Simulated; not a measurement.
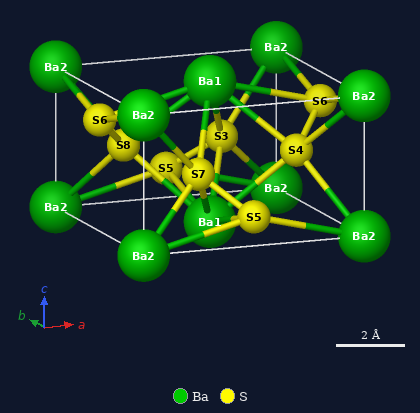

**Figure 1.** The structure (ball-and-stick view of the cell of the calculation, seen slightly off an axis; atoms are numbered from 1 in the order of the input). An atom can appear more than once, as a periodic image.

Single-point calculation, with input and output: BaS$_{3}$

The run: single-point calculation of BaS$_{3}$ (P-42₁m, 8 atoms in the cell). Method and program: DFT, PBE, plane waves, PAW, no spin polarisation.

The structure derives from a Materials Project entry. The geometry comes from this level: PBE. It belongs to a series of runs on one base structure; here: volume +3%. Figures and captions count atoms from 1; the log counts them from 0 in places.

## Input
```yaml
crystal:
  lattice:
    - [7.0262492186, 0.0, 0.0]
    - [0.0, 7.0262492186, 0.0]
    - [0.0, 0.0, 4.2559190393]
  atoms:
    - { symbol: Ba, position: [0.5, 0.5, 0.0] }
    - { symbol: Ba, position: [0.0, 0.0, 0.0] }
    - { symbol: S, position: [0.6797703043, 0.8202296957, 0.4728273977] }
    - { symbol: S, position: [0.8202296957, 0.3202296957, 0.5271726023] }
    - { symbol: S, position: [0.5, 0.0, 0.20683837] }
    - { symbol: S, position: [0.0, 0.5, 0.79316163] }
    - { symbol: S, position: [0.3202296957, 0.1797703043, 0.4728273977] }
    - { symbol: S, position: [0.1797703043, 0.6797703043, 0.5271726023] }
kpoints:
  mp_grid: { grid: [4, 4, 6] }
hamiltonian:
  xc: pbe
scf:
  occupations: { method: fixed }
  n_extra_bands: 6
output:
  forces: true
  stress: true
  eigenvalues: true
```

Machine: 2 threads of Arm Neoverse V1, 24 GiB of memory available, shared host.

Command:
```bash
dft run input.yaml --threads 2 --pin off --max-ram 3686MiB --backend cpu --events-out ev --progress --plain --runs-dir out
```

## Output
```
scf.n_extra_bands = 6 over 28 filled bands (N_el = 56.0): the run solves 34 bands
Engine: dft, aarch64-unknown-linux-gnu
Pseudopotentials: kind: paw
Pseudopotential: Ba, paw, valence charge 10, recommended cutoff 420 eV (normal), Ba.paw
Pseudopotential: S, paw, valence charge 6, recommended cutoff 420 eV (normal), S.paw
Functional definition: PBE
  parameter kappa = 0.804
  parameter beta = 0.06672455060314922
  exchange = pbe_x(kappa = kappa, mu = beta*pi^2/3)
  correlation = pbe_c(beta = beta)
Crystal: 8 atoms, lattice volume = 210.107 Å³
Basis set: ecut = 420 eV, 4091 PW (Γ), exchange–correlation on 96×96×60 points (8 copies of the dense FFT grid, shifted against one another)
Bands: 34, of which v1, the nominal top of the filled ones, is band 28 counted from 1 (27 counted from 0)
Symmetry: 8 space group operations
Space group: P-421m (ITA 113), of the structure as read, at distance tolerance 5.9e-5 Å
k-points: 24 of 96 (time reversal used)
Non-local potential: Ba, projectors of the file, l = 0: 3, l = 1: 2, l = 2: 2, l = 3: 2
Non-local potential: S, projectors of the file, l = 0: 2, l = 1: 2, l = 2: 2
PAW form: soft (Blöchl's): semilocal exchange-correlation on the pseudo side does not see the compensation charge
PAW one-centre angular grid: Ba, 194 points (default); XC on 64 Gauss nodes
PAW one-centre angular grid: S, 110 points (default); XC on 64 Gauss nodes
Initial density: superposition of atomic densities (neutral atoms: chi_scale 0, normalization atom), corrected by the library's trained network
Initial wavefunctions: pseudopotential atomic-orbital guess
Functional: x = pbe(κ = 0.804, μ = 0.2195149727645171), c = pbe(β = 0.06672455060314922)
SCF iter   1: F=—  HF=-17320.119766 eV  |F-HF|=—  |Δ(HF+E_count)|=         —  Δρ=1.80e-3  dr2=7.82e-3  ethr=1.77e-3  ⟨swp⟩=4.8  Hψ=3404  notcnv=0  defer=90
preconditioner: auto → Resta (q_TF=auto, 2.189 Å⁻¹)  ε∞=4.3  [insulator: Δε(μ)=1.373 eV  Ē_g=10.183 eV  n_scr=38 (ndim 8)  ℏωp=18.5 eV  f_vac=0.000  ε∞_Penn≈4.3]
SCF iter   2: F=—  HF=-17320.119300 eV  |F-HF|=—  |Δ(HF+E_count)|=   4.66e-4  Δρ=9.05e-4  dr2=1.24e-3  ethr=1.40e-5  ⟨swp⟩=2.3  Hψ=1330  notcnv=0  defer=96
SCF iter   3: F=—  HF=-17320.120181 eV  |F-HF|=—  |Δ(HF+E_count)|=   8.81e-4  Δρ=2.84e-4  dr2=1.38e-4  ethr=2.21e-6  ⟨swp⟩=2.3  Hψ=1206  notcnv=0  defer=96
SCF iter   4: F=—  HF=-17320.120349 eV  |F-HF|=—  |Δ(HF+E_count)|=   1.68e-4  Δρ=5.08e-5  dr2=6.08e-6  ethr=2.47e-7  ⟨swp⟩=2.3  Hψ=1249  notcnv=0  defer=89
SCF iter   5: F=—  HF=-17320.120491 eV  |F-HF|=—  |Δ(HF+E_count)|=   1.41e-4  Δρ=1.12e-5  dr2=3.33e-7  ethr=1.09e-8  ⟨swp⟩=2.4  Hψ=1374  notcnv=0  defer=68
SCF iter   6: F=-17320.120491 eV  HF=-17320.120491 eV  |F-HF|=1.11e-8  |Δ(HF+E_count)|=   3.74e-7  Δρ=2.10e-6  dr2=1.27e-8  ethr=1.79e-10  ⟨swp⟩=15.6  Hψ=5039  notcnv=0
SCF 1 converged in 6 iterations: F = -17320.120491 eV  dr2 = 1.27e-8
  greatest PAW one-centre occupation: 0.954 electrons in one spin orbital (limit 2), on the Ba atom at site 1 (counted from 0), in its partial waves of l = 0
```

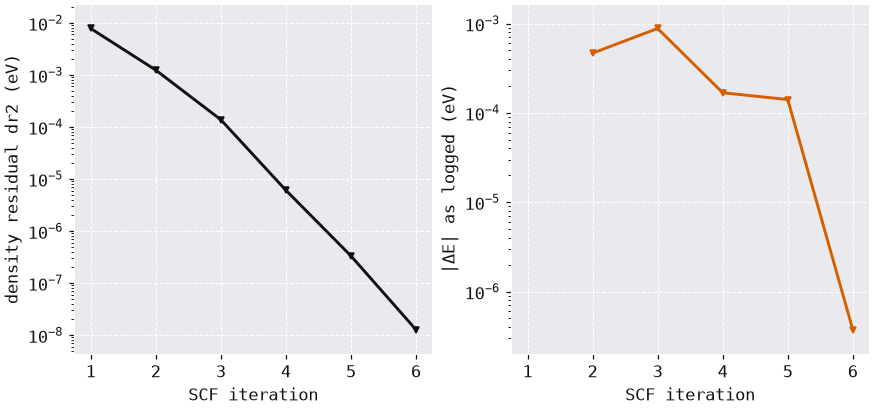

**Figure 2.** Convergence of the self-consistent field: density residual dr2 and size of the energy change against the SCF iteration. The residual falls at every step.

```
SCF converged after 6 iterations
Free energy (F): -17320.120491 eV
Harris-Foulkes:  -17320.120491 eV  (|F-HF|=1.11e-8)
Internal energy: -17320.120491 eV  (E = F + TS)
E sigma→0 (E₀):  -17320.120491 eV
Fermi energy:    6.380844 eV
--- Per-component energies (eV) ---
  E_band       = -121.757228
  E_kinetic    = 974.119156
  E_local      = -1256.995003  (includes V_loc(G=0)·N_el)
  E_nonlocal   = 285.176162
  E_hartree    = 386.262608
  E_xc         = -918.656333
  E_vxc        = -795.523580  (∫ρ·V_xc dr)
  E_paw        = -14052.940974  (= ΣΔE_a)
  E_vpaw       = -101.058378  (= ΣTr[D̂ρ^β])
  E_aug_tail   = 0.000006  (compensation charges beyond the density's cutoff)
  E_ewald      = -2737.086112
  E_smearing   = -0.000000  (= −TS)
  E_closure    = 0.000000  (closes the sum)
  Σ components = -17320.120491   (vs F -17320.120491, Δ=0.00e0)
--- Forces (eV/Å), atoms counted from 1 ---
  atom   1  Ba    -0.00000000    -0.00000000     0.00000000
  atom   2  Ba    -0.00000000     0.00000000     0.00000000
  atom   3  S     -0.12624331     0.12624331    -0.15272467
  atom   4  S      0.12624331     0.12624331     0.15272467
  atom   5  S      0.00000000     0.00000000     0.26588158
  atom   6  S      0.00000000    -0.00000000    -0.26588158
  atom   7  S      0.12624331    -0.12624331    -0.15272467
  atom   8  S     -0.12624331    -0.12624331     0.15272467
  max |Σ_I F_I| component: 2.78e-17 eV/Å
--- Stress (GPa, compression-positive) ---
       -1.373685       0.000000       0.000000
        0.000000      -1.373685      -0.000000
        0.000000      -0.000000      -1.352602
  P = ⅓ Tr σ = -1.3667 GPa (-13.667 kbar)
--- Band table (eV; the first three rows and the last of 24) ---
  k-point 0: bands = ["-20.6364", "-20.6258", "-8.9286", "-8.6882", "-6.8710", "-6.8710", "-5.8909", "-5.8909", "-5.6546", "-5.6368", "-5.0412", "-5.0412", "-3.3493", "-3.3244", "1.2103", "1.2103", "2.4392", "2.5754", "2.9613", "2.9613", "3.0858", "4.3788", "4.9020", "5.0557", "5.0557", "5.1678", "6.3808", "6.3808", "7.7964", "7.8410", "9.1551", "9.1551", "9.4229", "10.2301"]
  k-point 1: bands = ["-20.6293", "-20.6192", "-8.9118", "-8.6526", "-6.7684", "-6.7684", "-5.8704", "-5.8704", "-5.7794", "-5.7577", "-5.1548", "-5.1548", "-3.3953", "-3.2992", "1.1403", "1.1403", "1.9967", "2.4956", "2.9063", "2.9063", "3.3487", "4.7248", "4.8289", "4.9703", "4.9703", "5.2349", "6.2212", "6.2212", "7.7694", "8.1535", "9.3505", "9.3505", "9.7200", "10.4361"]
  k-point 2: bands = ["-20.6150", "-20.6060", "-8.8810", "-8.5787", "-6.4953", "-6.4953", "-5.9914", "-5.9850", "-5.8302", "-5.8302", "-5.4508", "-5.4508", "-3.4763", "-3.3240", "1.0102", "1.0102", "1.5410", "2.3625", "2.7980", "2.7980", "3.8781", "4.5032", "4.8122", "4.8122", "4.8537", "5.3796", "5.9833", "5.9833", "8.2400", "8.7133", "9.7056", "9.7056", "10.5884", "10.6893"]
  k-point 23: bands = ["-20.6035", "-20.6035", "-8.7003", "-8.7003", "-6.7102", "-6.7102", "-5.8749", "-5.8749", "-5.7806", "-5.7806", "-5.3131", "-5.3131", "-3.5869", "-3.5869", "0.8567", "0.8567", "1.9674", "1.9674", "2.9240", "2.9240", "4.0218", "4.0218", "4.3455", "4.3455", "5.0465", "5.0465", "5.9797", "5.9797", "8.6274", "8.6274", "9.5301", "9.5301", "11.0446", "11.0446"]
```

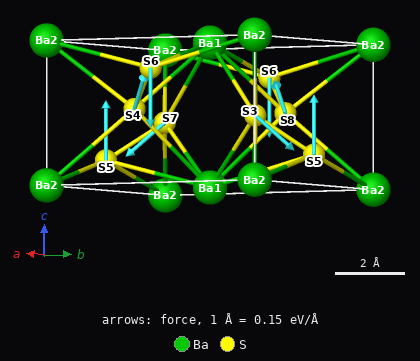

**Figure 3.** Forces on the atoms as teal arrows (ball-and-stick view of the cell of the calculation, seen at an oblique angle; atoms are numbered from 1 in the order of the input). The largest act on S5, S6 (0.27 eV/Å); S3, S4, S7, S8 (0.23 eV/Å). The geometry is not a stationary point of this energy.

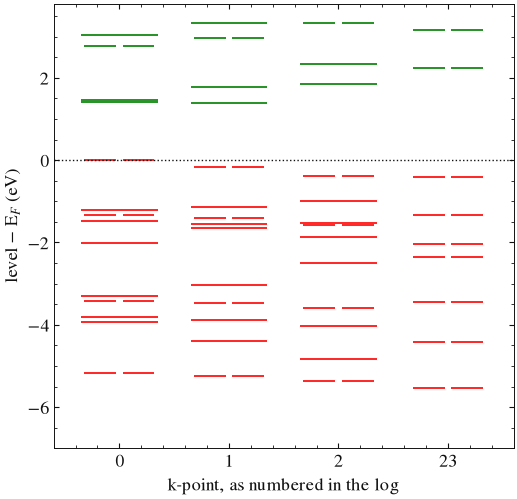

**Figure 4.** Kohn–Sham levels near the Fermi level (dotted) at the few k-points that the log prints; levels within 0.02 eV of each other stand side by side. Among these points the highest filled and lowest empty levels are 1.39 eV apart, which is the gap on the mesh.

## Results in brief

| quantity | value |
| --- | --- |
| outcome | converged |
| space group (tolerance 0.01 Å) | P-42₁m (113) |
| electrons treated | 56 |
| free energy | −17320.1205 eV |
| Fermi energy | 6.381 eV |
| gap on the k-point mesh | 1.39 eV |
| pressure | −1.37 GPa |
| largest force (length of the vector) | 0.266 eV/Å |
| wall time | 7.2 s (CPU time 14 s) |
| peak memory | 0.46 GiB |
